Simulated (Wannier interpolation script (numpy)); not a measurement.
# Spin Hall conductivity of CaCd by two programs

CaCd in the cubic space group Pm3̄m, with a = 3.809 Å. The same cell went through two programs with PBE and spin–orbit coupling: the unnamed code with PAW potentials and a cutoff of 420 eV, Quantum ESPRESSO with norm-conserving potentials and 1184 eV. Both sets of Wannier functions (4 × 4 × 4 k-points) were summed by one script, so the plot compares the states and their Wannier functions, not the sum. Here σ^z_xy means spin along z carried along x by a field along y, in units of (ħ/e) S/cm; papers that use ħ/2e print twice the number.

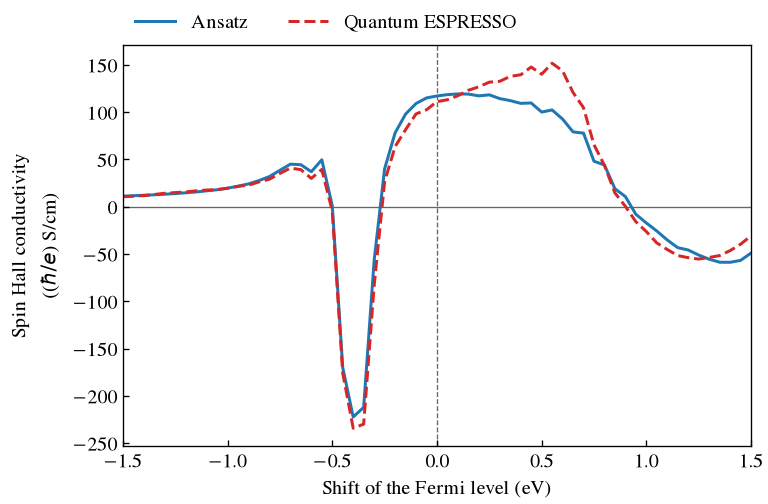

At the Fermi level the spin Hall conductivity σ^z_xy is 117 with the unnamed code and 111 (ħ/e) S/cm with Quantum ESPRESSO. Over the range shown the curves lie at most 51 (ħ/e) S/cm apart, at +0.60 eV, or 22 % of the largest value. What impurities add to the effect isn't part of this sum. The structure is taken as given: this run doesn't tell whether it is the form that the compound takes at room conditions.

Values given without a source come from calculations.

Wall times in the study that this comes from, which may hold more runs than are used here (PBE, spin-orbit, CaCd, 2 atoms), on shared hosts:

| program | run | k-mesh | cutoff | hardware | wall time |
| --- | --- | --- | --- | --- | --- |
| Wannier interpolation script | sums over meshes up to 84×84×84 | 4×4×4 | 420 eV | 2 threads of Arm Neoverse V2 | 59 s |
| Quantum ESPRESSO's pw.x | SCF | 6×6×6 | 1183.7 eV | 2 MPI ranks of Arm Neoverse V2 | 90 s |
| Quantum ESPRESSO's pw.x | states at fixed density | 4×4×4 | 1183.7 eV | 2 MPI ranks of Arm Neoverse V2 | 8.9 min |
| Wannier interpolation script | sums over meshes up to 84×84×84 | 4×4×4 | 1183.7 eV | 2 threads of Arm Neoverse V2 | 57 s |

Each time is that of one step. Some steps read the files of earlier runs, which need not all be listed here.
